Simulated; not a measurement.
## Geometry relaxation, with input and output: RbH$_{2}$N (part 1 of 2)

RbH$_{2}$N (P2₁/m, 8 atoms in the cell), computed with DFT, r2SCAN+rVV10, plane waves, PAW, no spin polarisation.

The structure derives from a Materials Project entry. The geometry comes from this level: PBEsol.

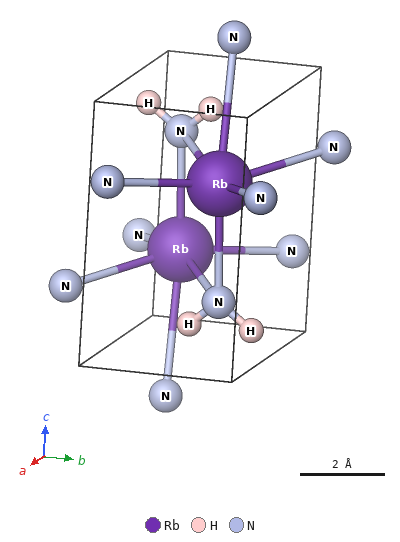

The structure as given in the input (ball-and-stick view of the cell of the calculation, seen slightly off an axis; bonded neighbours outside the cell are drawn too).

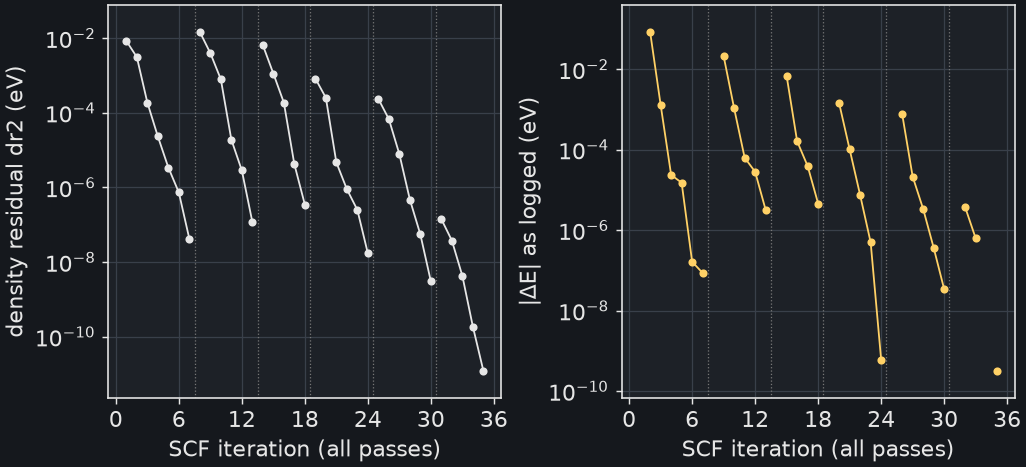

Convergence of the self-consistent field: density residual dr2 and size of the energy change against the SCF iteration. The dotted lines part the SCF passes of the relaxation: geometry steps, rejected trials and re-solves on a re-selected basis. The 6 passes take 5 to 7 iterations each, 35 in all.

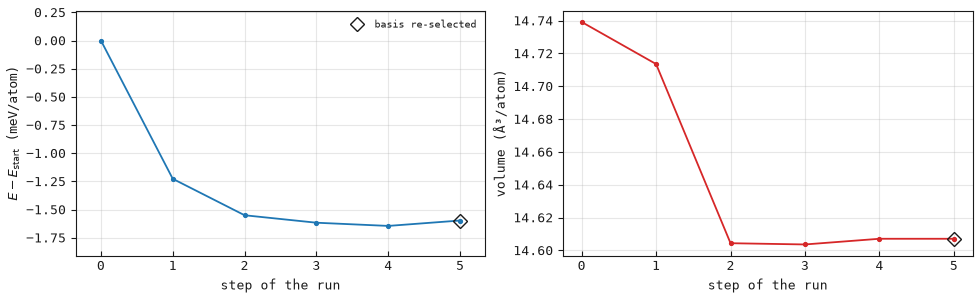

Progress of the relaxation, step by step (the first geometry is step 0 here and step 1 in the log).

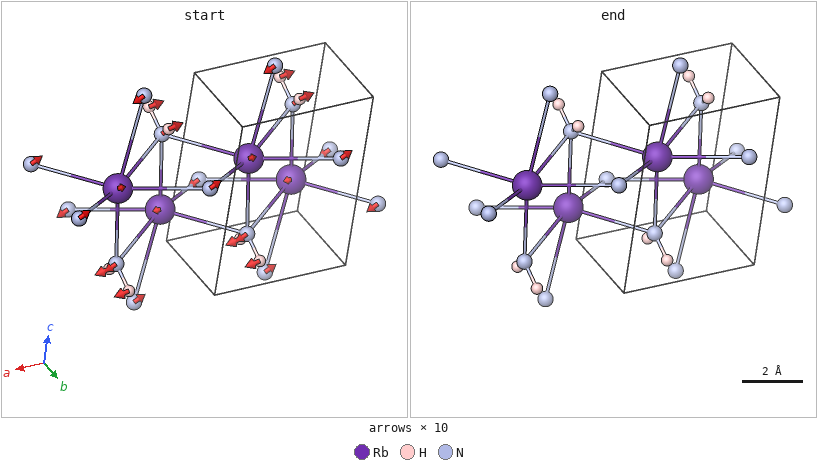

Before (left) and after (right) the relaxation, at one scale (ball-and-stick view of the cell of the calculation, repeated 2 × 1 × 1, with bonded neighbours outside it, seen at an oblique angle). The red arrows give the displacements (without the part carried along by the change of the cell), magnified 10 times. After 4 geometry steps the energy has fallen by 1.6 meV per atom. The largest force component goes from 0.48 to 0.0088 eV/Å. The pressure goes from −0.79 to −0.01 GPa. The largest moves relative to the cell, 0.057 Å, are those of H3, H4, H5 and H6. By element the largest moves are H 0.057 Å, N 0.049 Å, Rb 0.031 Å. The volume changes by −0.9 %, with a 4.798 → 4.774 Å (−0.5 %), b 3.914 → 3.889 Å (−0.6 %), c 6.361 → 6.353 Å (−0.1 %), β 99.3° → 97.8°. Among the contacts that change: Rb1–N7 3.504 → 3.448 Å, Rb1–N8 3.056 → 3.042 Å, H3–N7 1.035 → 1.025 Å. Among the angles that change: N7–Rb1–N7 165.3° → 167.8°, N7–Rb1–N8 93.7° → 91.3°. The space group stays P2_1/m (No. 11). A last SCF at the same geometry on a re-selected plane-wave basis shifts the energy by +0.0 meV per atom. (Atoms are counted from 1 in the order of the input.)

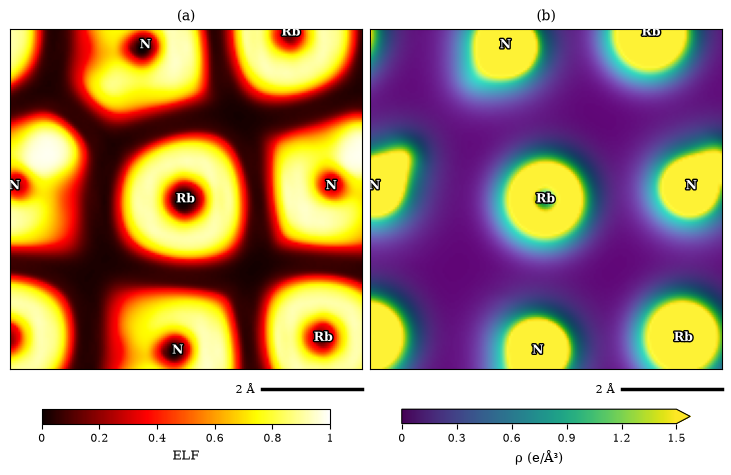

(a) ELF; (b) valence pseudo-density on the (110) plane of the conventional cell. Atoms in the plane: Rb and N. Rb–N (3.04 Å): the density is about 0.1 e/Å³ at the midpoint; the ELF is about 0.05 at the midpoint (ionic bonding with no shared pair). Rb–N (3.19 Å): the density is about 0.08 e/Å³ at the midpoint; the ELF is about 0.05 at the midpoint (ionic bonding with no shared pair). Away from the nuclei the density in this plane falls to 0.02 e/Å³ at its lowest. The strong features right at Rb lie inside the PAW spheres (semicore, d or f shells) and say nothing about bonding. The fields are those of the smooth PAW valence density.

The input that produced these results follows, with the program's output.

### Input file
```yaml
crystal:
  lattice:
    - [4.7981504657, 0.0, -0.0143269979]
    - [0.0, 3.9143366233, 0.0]
    - [-1.0042330398, 0.0, 6.2811313917]
  atoms:
    - { symbol: Rb, position: [0.204797169, 0.25, 0.3042108666] }
    - { symbol: Rb, position: [0.795202831, 0.75, 0.6957891334] }
    - { symbol: H, position: [0.3353189892, 0.4533847613, 0.8715230882] }
    - { symbol: H, position: [0.6646810108, 0.9533847613, 0.1284769118] }
    - { symbol: H, position: [0.6646810108, 0.5466152387, 0.1284769118] }
    - { symbol: H, position: [0.3353189892, 0.0466152387, 0.8715230882] }
    - { symbol: "N", position: [0.290650425, 0.25, 0.7675221465] }
    - { symbol: "N", position: [0.709349575, 0.75, 0.2324778535] }
kpoints:
  mp_grid: { grid: [6, 6, 4] }
hamiltonian:
  xc: r2scan
  dispersion: rvv10
scf:
  occupations: { method: fermi_dirac, width: 0.03 }
relax:
  f_tol: 0.01
  cell: {}
  max_steps: 120
output:
  write_density: true
  write_potential: true
  elf: true
  volumetric_format: npy
```

Launch command:
```bash
dft run input.yaml --threads 4 --pin off --max-ram 4608MiB --backend cpu --events-out ev --progress --plain --runs-dir out
```

### What the program printed
```
Engine: dft, aarch64-unknown-linux-gnu
Pseudopotentials: kind: paw
Pseudopotential: Rb, paw, valence charge 9, recommended cutoff 500 eV (meta_gga), Rb.paw
Pseudopotential: H, paw, valence charge 1, recommended cutoff 500 eV (meta_gga), H.paw
Pseudopotential: N, paw, valence charge 5, recommended cutoff 500 eV (meta_gga), N.paw
Functional definition: r2SCAN+rVV10
  parameter k0 = 0.174
  parameter k1 = 0.065
  parameter a1 = 4.9479
  exchange = r2scan_x(k0 = k0, k1 = k1, a1 = a1)
  correlation = r2scan_c + rvv10(11.95, 0.0093)
Crystal: 8 atoms, lattice volume = 117.913 Å³
Basis set: ecut = 500 eV, 3003 PW (Γ), exchange–correlation on 160×128×216 points (64 copies of the dense FFT grid, shifted against one another)
Bands: 24, of which v1, the nominal top of the filled ones, is band 16 counted from 1 (15 counted from 0)
Symmetry: 4 space group operations
Space group: P21/m (ITA 11), of the structure as read, at distance tolerance 4.9e-5 Å
k-points: 56 of 144
Non-local potential: Rb, projectors of the file, l = 0: 3, l = 1: 2, l = 2: 2
Non-local potential: H, projectors of the file, l = 0: 2, l = 1: 1
Non-local potential: N, projectors of the file, l = 0: 2, l = 1: 2, l = 2: 1
PAW form: soft (Blöchl's): semilocal exchange-correlation on the pseudo side does not see the compensation charge
rVV10 density: all electrons in the spheres
PAW frozen core: Rb, regenerated for the run's functional (the file was generated under x = pbe(κ = 0.804, μ = 0.2195149727645171), c = pbe(β = 0.06672455060314922))
PAW frozen core: N, regenerated for the run's functional (the file was generated under x = pbe(κ = 0.804, μ = 0.2195149727645171), c = pbe(β = 0.06672455060314922))
PAW one-centre angular grid: Rb, 302 points (default); XC on 160 Gauss nodes
PAW one-centre angular grid: H, 302 points (default); XC on 160 Gauss nodes
PAW one-centre angular grid: N, 302 points (default); XC on 160 Gauss nodes
Initial density: superposition of atomic densities (neutral atoms: chi_scale 0, normalization atom), corrected by the library's trained network
Initial wavefunctions: pseudopotential atomic-orbital guess
Functional: x = r2scan, c = r2scan + rvv10(b = 11.95, C = 0.0093); τ floored in thin density (d = 2e-4 eV/Å³)
SCF iter   1: F=—  HF=-7389.127156 eV  |F-HF|=—  |Δ(HF+E_count)|=         —  Δρ=4.12e-3  dr2=8.44e-3  dr2_τ=2.87e-1  ethr=1.77e-3  ⟨swp⟩=7.2  Hψ=8062  notcnv=0  defer=15
preconditioner: auto → Resta (q_TF=auto, 2.195 Å⁻¹)  ε∞=2.5  [insulator: Δε(μ)=2.537 eV  Ē_g=14.577 eV  σ=0.030 eV  W_gap=1.00  n_scr=20 (ndim 8)  ℏωp=18.1 eV  f_vac=0.042  D(μ)=0.00/eV (n_scr^D=0)  ε∞_Penn≈2.5]
SCF iter   2: F=—  HF=-7389.042287 eV  |F-HF|=—  |Δ(HF+E_count)|=   8.49e-2  Δρ=2.54e-3  dr2=3.12e-3  dr2_τ=3.16e-4  ethr=2.64e-5  ⟨swp⟩=3.0  Hψ=3222  notcnv=0  defer=196
SCF iter   3: F=—  HF=-7389.040975 eV  |F-HF|=—  |Δ(HF+E_count)|=   1.31e-3  Δρ=4.82e-4  dr2=1.89e-4  dr2_τ=2.34e-5  ethr=9.74e-6  ⟨swp⟩=2.2  Hψ=2090  notcnv=0  defer=196
SCF iter   4: F=—  HF=-7389.040999 eV  |F-HF|=—  |Δ(HF+E_count)|=   2.37e-5  Δρ=1.88e-4  dr2=2.33e-5  dr2_τ=1.57e-6  ethr=5.89e-7  ⟨swp⟩=2.1  Hψ=1895  notcnv=0  defer=196
SCF iter   5: F=—  HF=-7389.041014 eV  |F-HF|=—  |Δ(HF+E_count)|=   1.51e-5  Δρ=5.30e-5  dr2=3.42e-6  dr2_τ=4.96e-7  ethr=7.30e-8  ⟨swp⟩=2.1  Hψ=1948  notcnv=0  defer=196
SCF iter   6: F=—  HF=-7389.041014 eV  |F-HF|=—  |Δ(HF+E_count)|=   1.64e-7  Δρ=2.47e-5  dr2=7.33e-7  dr2_τ=1.18e-7  ethr=1.07e-8  ⟨swp⟩=2.0  Hψ=1932  notcnv=0  defer=196
SCF iter   7: F=-7389.041013 eV  HF=-7389.041013 eV  |F-HF|=6.82e-9  |Δ(HF+E_count)|=   8.61e-8  Δρ=5.54e-6  dr2=4.19e-8  dr2_τ=1.26e-9  ethr=3.13e-10  ⟨swp⟩=9.0  Hψ=9136  notcnv=0
SCF 1 converged in 7 iterations: F = -7389.041013 eV  dr2 = 4.19e-8
  greatest PAW one-centre occupation: 0.974 electrons in one spin orbital (limit 2), on the Rb atom at site 1 (counted from 0), in its partial waves of l = 0
relax step   1: F+E_penalty+E_count = -7389.04101342 eV  Δ(F+E_penalty+E_count) = +0.000e0 eV  max|allowed force component| = 4.826e-1 eV/Å  Δτ_max = 0.0000 Å  P = -0.787 GPa  Ω = 117.913 Å³  (7 SCF iters, dr2 threshold 1.00e-7 eV, accepted)
Crystal: 8 atoms, lattice volume = 117.708 Å³
rVV10 density: all electrons in the spheres
Initial density: handed on by an earlier stage of this run
Initial wavefunctions: those handed on with the density
iter 1 solved again at ethr=4.72e-5 eV; its pass at ethr=3.10e-3 eV (dr2=1.51e-2 eV) is discarded
SCF iter   1: F=—  HF=-7389.028535 eV  |F-HF|=—  |Δ(HF+E_count)|=         —  Δρ=6.16e-3  dr2=1.47e-2  dr2_τ=1.50e-1  ethr=4.72e-5  ⟨swp⟩=2.4  Hψ=8716  notcnv=0
preconditioner: auto → Resta (q_TF=auto, 2.196 Å⁻¹)  ε∞=2.5  [insulator: Δε(μ)=2.531 eV  Ē_g=14.602 eV  σ=0.030 eV  W_gap=1.00  n_scr=20 (ndim 8)  ℏωp=18.1 eV  f_vac=0.041  D(μ)=0.00/eV (n_scr^D=0)  ε∞_Penn≈2.5]
SCF iter   2: F=—  HF=-7389.049792 eV  |F-HF|=—  |Δ(HF+E_count)|=   2.13e-2  Δρ=3.28e-3  dr2=3.99e-3  dr2_τ=3.62e-4  ethr=4.58e-5  ⟨swp⟩=3.0  Hψ=3052  notcnv=0
SCF iter   3: F=—  HF=-7389.050864 eV  |F-HF|=—  |Δ(HF+E_count)|=   1.07e-3  Δρ=8.95e-4  dr2=7.90e-4  dr2_τ=1.63e-4  ethr=1.25e-5  ⟨swp⟩=2.6  Hψ=2362  notcnv=0
SCF iter   4: F=—  HF=-7389.050801 eV  |F-HF|=—  |Δ(HF+E_count)|=   6.35e-5  Δρ=1.44e-4  dr2=1.91e-5  dr2_τ=4.20e-6  ethr=2.47e-6  ⟨swp⟩=2.0  Hψ=2112  notcnv=0
SCF iter   5: F=—  HF=-7389.050829 eV  |F-HF|=—  |Δ(HF+E_count)|=   2.82e-5  Δρ=5.41e-5  dr2=2.85e-6  dr2_τ=2.06e-7  ethr=5.97e-8  ⟨swp⟩=2.0  Hψ=2036  notcnv=0
SCF iter   6: F=-7389.050832 eV  HF=-7389.050832 eV  |F-HF|=1.23e-7  |Δ(HF+E_count)|=   3.20e-6  Δρ=1.30e-5  dr2=1.19e-7  dr2_τ=1.15e-8  ethr=2.50e-9  ⟨swp⟩=11.7  Hψ=9335  notcnv=0
SCF 2 converged in 6 iterations: F = -7389.050832 eV  dr2 = 1.19e-7
relax step   2: F+E_penalty+E_count = -7389.05083232 eV  Δ(F+E_penalty+E_count) = -9.819e-3 eV  max|allowed force component| = 1.805e-1 eV/Å  Δτ_max = 0.0479 Å  P = -0.326 GPa  Ω = 117.708 Å³  energy of the carried Pulay correction = +7.006e-5 eV  (6 SCF iters, dr2 threshold 8.00e-7 eV, accepted)
Crystal: 8 atoms, lattice volume = 116.835 Å³
Basis set: ecut = 500 eV, 2983 PW (Γ), exchange–correlation on 160×128×216 points (64 copies of the dense FFT grid, shifted against one another)
rVV10 density: all electrons in the spheres
iter 1 solved again at ethr=2.05e-5 eV; its pass at ethr=3.10e-3 eV (dr2=6.57e-3 eV) is discarded
SCF iter   1: F=—  HF=-7389.046392 eV  |F-HF|=—  |Δ(HF+E_count)|=         —  Δρ=3.05e-3  dr2=6.51e-3  dr2_τ=3.10e-2  ethr=2.05e-5  ⟨swp⟩=2.6  Hψ=8723  notcnv=0
preconditioner: auto → Resta (q_TF=auto, 2.199 Å⁻¹)  ε∞=2.5  [insulator: Δε(μ)=2.586 eV  Ē_g=14.653 eV  σ=0.030 eV  W_gap=1.00  n_scr=20 (ndim 8)  ℏωp=18.2 eV  f_vac=0.038  D(μ)=0.00/eV (n_scr^D=0)  ε∞_Penn≈2.5]
SCF iter   2: F=—  HF=-7389.053213 eV  |F-HF|=—  |Δ(HF+E_count)|=   6.82e-3  Δρ=1.54e-3  dr2=1.13e-3  dr2_τ=2.38e-4  ethr=2.04e-5  ⟨swp⟩=2.3  Hψ=2714  notcnv=0
SCF iter   3: F=—  HF=-7389.053375 eV  |F-HF|=—  |Δ(HF+E_count)|=   1.62e-4  Δρ=5.98e-4  dr2=1.88e-4  dr2_τ=2.10e-5  ethr=3.52e-6  ⟨swp⟩=2.1  Hψ=2139  notcnv=0
SCF iter   4: F=—  HF=-7389.053414 eV  |F-HF|=—  |Δ(HF+E_count)|=   3.93e-5  Δρ=7.16e-5  dr2=4.18e-6  dr2_τ=8.14e-7  ethr=5.88e-7  ⟨swp⟩=2.6  Hψ=1898  notcnv=0
SCF iter   5: F=-7389.053419 eV  HF=-7389.053419 eV  |F-HF|=2.31e-7  |Δ(HF+E_count)|=   4.58e-6  Δρ=1.85e-5  dr2=3.47e-7  dr2_τ=2.91e-8  ethr=2.50e-9  ⟨swp⟩=12.0  Hψ=9564  notcnv=0
SCF 3 converged in 5 iterations: F = -7389.053419 eV  dr2 = 3.47e-7
relax step   3: F+E_penalty+E_count = -7389.05341922 eV  Δ(F+E_penalty+E_count) = -2.587e-3 eV  max|allowed force component| = 4.355e-2 eV/Å  Δτ_max = 0.0224 Å  P = +0.032 GPa  Ω = 116.835 Å³  energy of the carried Pulay correction = +3.696e-4 eV  (5 SCF iters, dr2 threshold 8.00e-7 eV, accepted)
Crystal: 8 atoms, lattice volume = 116.829 Å³
rVV10 density: all electrons in the spheres
iter 1 solved again at ethr=2.72e-6 eV; its pass at ethr=3.10e-3 eV (dr2=8.70e-4 eV) is discarded
SCF iter   1: F=—  HF=-7389.052405 eV  |F-HF|=—  |Δ(HF+E_count)|=         —  Δρ=1.57e-3  dr2=8.31e-4  dr2_τ=5.06e-3  ethr=2.72e-6  ⟨swp⟩=2.8  Hψ=8078  notcnv=0
preconditioner: auto → Resta (q_TF=auto, 2.199 Å⁻¹)  ε∞=2.5  [insulator: Δε(μ)=2.543 eV  Ē_g=14.635 eV  σ=0.030 eV  W_gap=1.00  n_scr=20 (ndim 8)  ℏωp=18.2 eV  f_vac=0.039  D(μ)=0.00/eV (n_scr^D=0)  ε∞_Penn≈2.5]
SCF iter   2: F=—  HF=-7389.053839 eV  |F-HF|=—  |Δ(HF+E_count)|=   1.43e-3  Δρ=8.52e-4  dr2=2.54e-4  dr2_τ=2.60e-5  ethr=2.60e-6  ⟨swp⟩=2.0  Hψ=2600  notcnv=0
SCF iter   3: F=—  HF=-7389.053941 eV  |F-HF|=—  |Δ(HF+E_count)|=   1.02e-4  Δρ=6.20e-5  dr2=4.68e-6  dr2_τ=1.05e-6  ethr=7.93e-7  ⟨swp⟩=3.0  Hψ=2281  notcnv=0
SCF iter   4: F=—  HF=-7389.053949 eV  |F-HF|=—  |Δ(HF+E_count)|=   7.43e-6  Δρ=3.11e-5  dr2=8.98e-7  dr2_τ=1.38e-7  ethr=1.46e-8  ⟨swp⟩=2.0  Hψ=2096  notcnv=0
SCF iter   5: F=—  HF=-7389.053949 eV  |F-HF|=—  |Δ(HF+E_count)|=   4.97e-7  Δρ=1.38e-5  dr2=2.50e-7  dr2_τ=4.07e-8  ethr=2.81e-9  ⟨swp⟩=2.0  Hψ=2128  notcnv=0
SCF iter   6: F=-7389.053949 eV  HF=-7389.053949 eV  |F-HF|=7.90e-10  |Δ(HF+E_count)|=  6.00e-10  Δρ=3.40e-6  dr2=1.71e-8  dr2_τ=5.04e-10  ethr=3.70e-10  ⟨swp⟩=10.0  Hψ=8286  notcnv=0
SCF 4 converged in 6 iterations: F = -7389.053949 eV  dr2 = 1.71e-8
relax step   4: F+E_penalty+E_count = -7389.05394907 eV  Δ(F+E_penalty+E_count) = -5.298e-4 eV  max|allowed force component| = 2.729e-2 eV/Å  Δτ_max = 0.0120 Å  P = +0.054 GPa  Ω = 116.829 Å³  energy of the carried Pulay correction = +3.717e-4 eV  (6 SCF iters, dr2 threshold 1.19e-7 eV, accepted)
Crystal: 8 atoms, lattice volume = 116.856 Å³
Basis set: ecut = 500 eV, 2977 PW (Γ), exchange–correlation on 160×128×216 points (64 copies of the dense FFT grid, shifted against one another)
rVV10 density: all electrons in the spheres
iter 1 solved again at ethr=8.25e-7 eV; its pass at ethr=3.10e-3 eV (dr2=2.64e-4 eV) is discarded
```

Timing: the r2SCAN+rVV10 relaxation behind this (8 atoms in its input) took 49 s on 4 threads of Arm Neoverse V1, with a peak memory of 0.81 GiB. The host was shared, and the program was a development build.
